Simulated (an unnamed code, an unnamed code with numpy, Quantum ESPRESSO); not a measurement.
# Quantum ESPRESSO and the unnamed code on the carriers of K2Se, part 4 of 4

Aim: do two plane-wave programs agree on the gap, masses and deformation potentials of K2Se?

Quantum ESPRESSO 7.5 and the unnamed code; DFT LDA, scalar-relativistic, plane waves, GBRV ultrasoft pseudopotentials (the session's first sound run).

So far, gap on the ground-state mesh (eV): step 2 (ground state, Quantum ESPRESSO) 2.11; step 9 (bands over the whole zone, the unnamed code, LDA) 2.11.

**10. Effective masses, the unnamed code**

Level of this step: DFT LDA, scalar-relativistic, plane waves, PAW (unnamed code).

Input file input.yaml:

```yaml
crystal:
  lattice:
    - [0.0, 3.703401391, 3.703401391]
    - [3.703401391, 0.0, 3.703401391]
    - [3.703401391, 3.703401391, 0.0]
  atoms:
    - { symbol: K, position: [0.25, 0.25, 0.25] }
    - { symbol: K, position: [0.75, 0.75, 0.75] }
    - { symbol: Se, position: [0.0, 0.0, 0.0] }
kpoints:
  mp_grid: { grid: [6, 6, 6] }
hamiltonian:
  xc: lda
scf:
  occupations: { method: gaussian, width: 0.01 }
  n_extra_bands: 9
output:
  eigenvalues: true
  eigenstates:
    kpoints:
      - [0.0, 0.0, 0.0]
      - [0.0, 0.004715317, 0.004715317]
      - [0.004715317, 0.0, 0.004715317]
      - [0.004715317, 0.004715317, 0.0]
      - [0.003334233, 0.003334233, 0.006668465]
      - [-0.003334233, 0.003334233, 0.0]
      - [0.003334233, 0.006668465, 0.003334233]
      - [-0.003334233, 0.0, 0.003334233]
      [... 98 more points cut here ...]
checkpoint:
  read: start.run
  write: ck
  compress: false
  write_wavefunctions: false
  write_every: 100000
```

Command:

```console
$ dft run input.yaml --threads 4 --pin off --max-ram 9216MiB --backend cpu --events-out ev --progress --plain --runs-dir out
```

Numbers of over 12 decimals in the logs are rounded to 6 here.

Output:

```text
[...]
Crystal: 3 atoms, lattice volume = 101.586 Å³
Basis set: ecut = 420 eV, 1989 PW (Γ)
Bands: 26, of which v1, the nominal top of the filled ones, is band 17 counted from 1 (16 counted from 0)
Symmetry: 48 space group operations
[...]
k-points: 16 of 216
[...]
--- Band table (eV; the first three rows and the last of 16) ---
  k-point 0: bands = [... 13 lower, -6.9256, 3.0184, 3.0184, 3.0184, 5.3791, 8.4163, 8.4163, 10.7668, ... 5 higher]
  k-point 1: bands = [... 13 lower, -6.8488, 2.7897, 3.0589, 3.0589, 6.0096, 8.4563, 8.4563, 10.0799, ... 5 higher]
  k-point 2: bands = [... 13 lower, -6.7102, 2.5508, 3.1409, 3.1409, 7.0988, 8.6182, 8.6182, 8.9837, ... 5 higher]
  k-point 15: bands = [... 13 lower, -6.5892, 2.5524, 3.0156, 3.2508, 6.6123, 8.4926, 9.2499, 9.8666, ... 5 higher]
[key lines of the parts left out:]
SCF converged after 2 iterations
Free energy (F): -8379.177404 eV
Fermi energy:    4.322993 eV
```

It took 2.2 s on 4 threads of Arm Neoverse V2, shared host; peak memory 0.41 GiB.

Numbers from this step:

```yaml
gap: 2.112 eV
least_direct_gap_at_the_extrema: 2.361 eV
```

Principal masses from central differences at 0.008 and 0.03 1/Å; none where several bands meet, where no mass tensor could be fitted or where the gap at the point is too small for a parabola. Band extrema:

| band | point | k1 | k2 | k3 | valleys in the zone | degeneracy | E - E_VBM (eV) | direct gap there (eV) | m1 (m_e) | m2 (m_e) | m3 (m_e) | DOS mass of one valley (m_e) | conductivity mass (m_e) | non-parabolicity (1/eV) |
| --- | --- | --- | --- | --- | --- | --- | --- | --- | --- | --- | --- | --- | --- | --- |
| conduction | Γ | 0 | 0 | 0 | 1 | 1 | 2.112 | 2.361 | 0.302 | 0.302 | 0.302 | 0.302 | 0.302 | - |
| valence | X | 0 | -0.5 | -0.5 | 3 | 2 | 0 | 3.174 | - | - | - | - | - | - |

Cartesian directions of the cell. Directional masses, by row:

| band | point | branch from the edge | offset from the edge (eV) | m along 100 (m_e) | m along 010 (m_e) | m along 001 (m_e) | m along 110 (m_e) | m along 101 (m_e) | m along 011 (m_e) | m along 111 (m_e) |
| --- | --- | --- | --- | --- | --- | --- | --- | --- | --- | --- |
| conduction | Γ | 1 | 0 | 0.302 | 0.302 | 0.302 | 0.302 | 0.302 | 0.302 | 0.302 |
| valence | X | 1 | 0 | 4.84 | 13.1 | 13.1 | 7.05 | 7.05 | 20.6 | 9.92 |
| valence | X | 2 | 0 | 4.84 | 1.07 | 1.07 | 1.75 | 1.75 | 1.04 | 1.41 |

The refined gap is 2.112 eV, within a few meV of the value on the ground-state mesh.

**11. Transport from the interpolated bands, the unnamed code**

This step: DFT LDA, scalar-relativistic, plane waves, PAW (unnamed code with numpy post-processing).

Numbers from this step:

```yaml
hole_density_of_states_mass_at_300_k: 26.4 m_e, all valleys
electron_density_of_states_mass_at_300_k: 0.307 m_e, all valleys; rough where light
gap_used: 2.112 eV
```

Mean of the diagonal. Table of Seebeck coefficient by n-type doping:

| n-type doping (cm^-3) | 300 K (μV/K) | 600 K (μV/K) | 900 K (μV/K) |
| --- | --- | --- | --- |
| 1.0e17 | -539 | -630 | -684 |
| 1.0e18 | -342 | -432 | -486 |
| 3.0e18 | -251 | -338 | -392 |
| 1.0e19 | -159 | -239 | -291 |
| 3.0e19 | -90.6 | -156 | -203 |
| 1.0e20 | -44 | -84.9 | -120 |
| 3.0e20 | -22.2 | -44.4 | -66 |
| 1.0e21 | -10.8 | -24.4 | - |

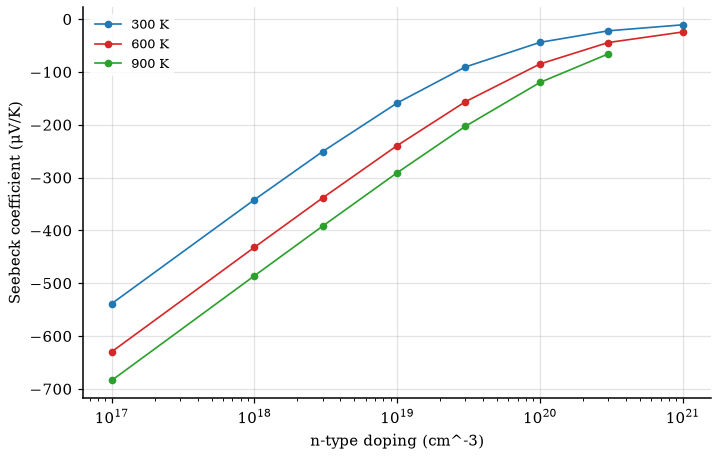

Seebeck coefficient against n-type doping.

Mean of the diagonal. The Seebeck coefficient by p-type doping:

| p-type doping (cm^-3) | 300 K (μV/K) | 600 K (μV/K) | 900 K (μV/K) |
| --- | --- | --- | --- |
| 1.0e17 | 1080 | 1133 | 1147 |
| 1.0e18 | 882 | 934 | 952 |
| 3.0e18 | 787 | 840 | 857 |
| 1.0e19 | 684 | 736 | 754 |
| 3.0e19 | 589 | 641 | 659 |
| 1.0e20 | 485 | 537 | 555 |
| 3.0e20 | 391 | 443 | 460 |
| 1.0e21 | 288 | 339 | 356 |

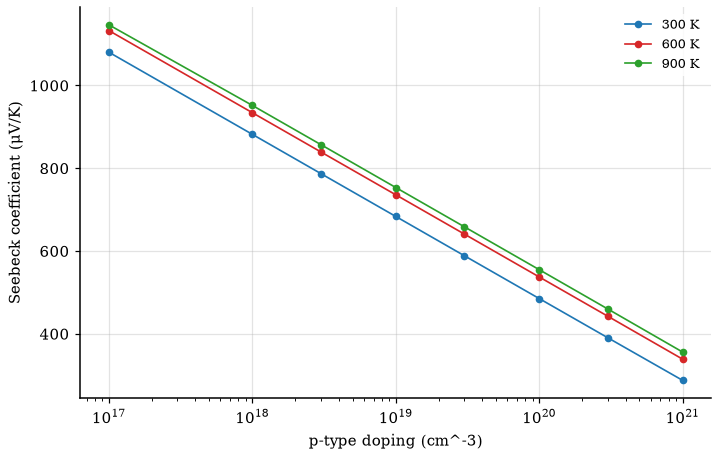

Seebeck coefficient, plotted against p-type doping.

Settings: bands on 14×14×14 points, 692 star functions (5 a point), sums on 90×90×90; no shift of the gap.

The thermal density-of-states mass of electrons, 0.31 mₑ, agrees with 0.30 mₑ from the curvature and the valley count.

**12. Deformation potentials, the unnamed code**

Numbers from this step:

- bulk modulus: 22.3 GPa
- conduction volume potential: -1.698 eV, from the deepest semicore band
- valence volume potential: 0.356 eV, from the deepest semicore band
- C11: 35.8 GPa
- C12: 15.6 GPa
- C44: 8.9 GPa
- effective acoustic potentials: 1.7 eV, electrons, as the scattering model takes them: the volume part, with a shear part where a uniaxial potential or b and d were obtained; below cubic symmetry the r.m.s. over the strain directions that were run, each counted once
- volume deformation potential of the gap: -2.054 eV, dE_gap/dlnV
- pressure coefficient of the gap: 92 meV/GPa

Central differences at +-0.005; hydro per unit volume strain; trig: xy = yz = xz; mean over a degenerate set; potential at the nuclei: smooth potential under a Gaussian of 0.2 Å, mean over atoms; neither reference gives absolute potentials. Deformation, by row:

| strain | band | point | kx (Å⁻¹) | ky (Å⁻¹) | kz (Å⁻¹) | dE/d(strain), from the electrostatic potential at the nuclei (eV) | the same from the deepest semicore band (eV) | lowest branch less the mean (eV) | highest branch less the mean (eV) |
| --- | --- | --- | --- | --- | --- | --- | --- | --- | --- |
| hydro | conduction | Γ | 0 | 0 | 0 | -0.72 | -1.698 | - | - |
| hydro | valence | X | -0.848 | 0 | 0 | 1.334 | 0.356 | 0 | 0 |
| zz | conduction | Γ | 0 | 0 | 0 | -0.724 | -1.702 | - | - |
| zz | valence | X | -0.848 | 0 | 0 | 0.826 | -0.152 | -0.297 | 0.297 |
| zz | valence | X | 0 | 0 | -0.848 | 2.335 | 1.357 | 0 | 0 |
| trig | conduction | Γ | 0 | 0 | 0 | -0.005 | 0.018 | - | - |
| trig | valence | X | -0.848 | 0 | 0 | 0 | 0.023 | -2.145 | 2.145 |

One per cent more volume, by uniform scaling, moves the gap of 2.11 eV by -21 meV.

**13. Zone-centre phonons and dielectric response, the unnamed code**

The force constants come from the linear response of the density to a displacement.

This step: DFT LDA, scalar-relativistic, plane waves, PAW (unnamed code).

input.yaml, the sections that differ from step 10:

```yaml
scf:
  occupations: { method: fixed }
output:
  eigenvalues: true
phonons:
  method: dfpt
  dielectric: true
  rigid_motions: translations
# crystal, kpoints, hamiltonian: as in step 10
# checkpoint: removed
```

Output:

```text
[...]
Crystal: 3 atoms, lattice volume = 101.586 Å³
Basis set: ecut = 420 eV, 1989 PW (Γ), exchange–correlation on 72×72×72 points (8 copies of the dense FFT grid, shifted against one another)
Bands: 21, of which v1, the nominal top of the filled ones, is band 17 counted from 1 (16 counted from 0)
Symmetry: 48 space group operations
k-points: 46 of 216 (irreducible under 4 space group operations, time reversal used)
[...]
optical modes at Γ + LO–TO along q̂ = [1.0000, 0.0000, 0.0000]:
      ω (cm⁻¹)  modes    IR ((D/Å)²/amu)
[...]
optical modes at Γ + LO–TO along q̂ = [0.0000, 1.0000, 0.0000]:
      ω (cm⁻¹)  modes    IR ((D/Å)²/amu)
[...]
177.18      1             2.0127
  optical modes at Γ + LO–TO along q̂ = [0.0000, 0.0000, 1.0000]:
      ω (cm⁻¹)  modes    IR ((D/Å)²/amu)
        130.49      3             0.0000
        138.18      2             4.0254
        177.18      1             2.0127
[key lines of the parts left out:]
SCF converged after 8 iterations
Free energy (F): -8379.177405 eV
Fermi energy:    3.266786 eV
```

It took 19 s on 4 threads; peak memory 0.64 GiB.

Numbers from this step:

| Item | Value |
| --- | --- |
| VBM k | -0.5, 0, -0.5 |
| CBM k | 0, 0, 0 |
| point group | m-3m |

ε∞:

```
3.44 0.00 0.00
0.00 3.44 0.00
0.00 0.00 3.44
```

ε₀ (ions relaxed, fixed cell):

```
5.65 0.00 0.00
0.00 5.65 0.00
0.00 0.00 5.65
```

Born charge (rows field, columns displacement) (e), principal values of the symmetric part by kind of site:

| atom | atoms with these values | low | middle | high | mean |
| --- | --- | --- | --- | --- | --- |
| K1 | 2 | 0.93 | 0.93 | 0.93 | 0.93 |
| Se3 | 1 | -1.85 | -1.85 | -1.85 | -1.85 |

In full for Se3:

```
-1.85  0.00  0.00
 0.00 -1.85  0.00
 0.00  0.00 -1.85
```

The ions raise the dielectric constant from 3.44 to 5.65, as means over the axes. At Γ itself the modes leave out the LO-TO term; with it the longitudinal polar modes lie above their transverse partners.

**14. Results**

* gap: 2.11 (Quantum ESPRESSO), 2.11 (unnamed code) eV
* electron conductivity mass: 0.301 (Quantum ESPRESSO), 0.302 (unnamed code) mₑ
* Seebeck, n-type 1e19 cm⁻³, 300 K: -158 (Quantum ESPRESSO), -159 (unnamed code) µV/K
* Seebeck, p-type 1e19 cm⁻³, 300 K: 683 (Quantum ESPRESSO), 684 (unnamed code) µV/K
* volume deformation potential of the gap: -2.05 (Quantum ESPRESSO), -2.05 (unnamed code) eV
* pressure coefficient of the gap: 93.8 (Quantum ESPRESSO), 92 (unnamed code) meV/GPa
* bulk modulus: 21.8 (Quantum ESPRESSO), 22.3 (unnamed code) GPa
* C44: 8.8 (Quantum ESPRESSO), 8.9 (unnamed code) GPa
* ε∞: 3.45 (Quantum ESPRESSO), 3.44 (unnamed code)
* static dielectric constant: 5.63 (Quantum ESPRESSO), 5.65 (unnamed code)

**Reading.** The gaps differ by 2 meV. Among the quantities of the table that exceed 0.2 in their units, and the masses, the largest relative difference is in the bulk modulus (2.2 %), and the median over these 10 is 0.3 %. The programs use different potentials, which explains part of the differences. Potentials of a single edge depend on each program's reference level, so only differences of edges are ranked here. The runs shown took, of CPU time, 87 s in the unnamed code, on shared hosts. The structure was relaxed in Quantum ESPRESSO beforehand. The strained runs behind the potentials are not shown. Semilocal functionals usually give gaps that are too small, and light masses that are too light along with them. Spin–orbit coupling is left out, which can shift and split bands of the heavier elements.

[Launcher and loader lines and one remark on files are left out of these logs.]

[Logs are printed without paths, hosts, clocks, repeated set-up lines and the standing remarks that a program may print on its own settings, such as how far it seeks lower states.]

[Hosts, paths, dates, database ids (printed as entryN), source tags and the programs' standing remarks are cut or masked in the printed files.]
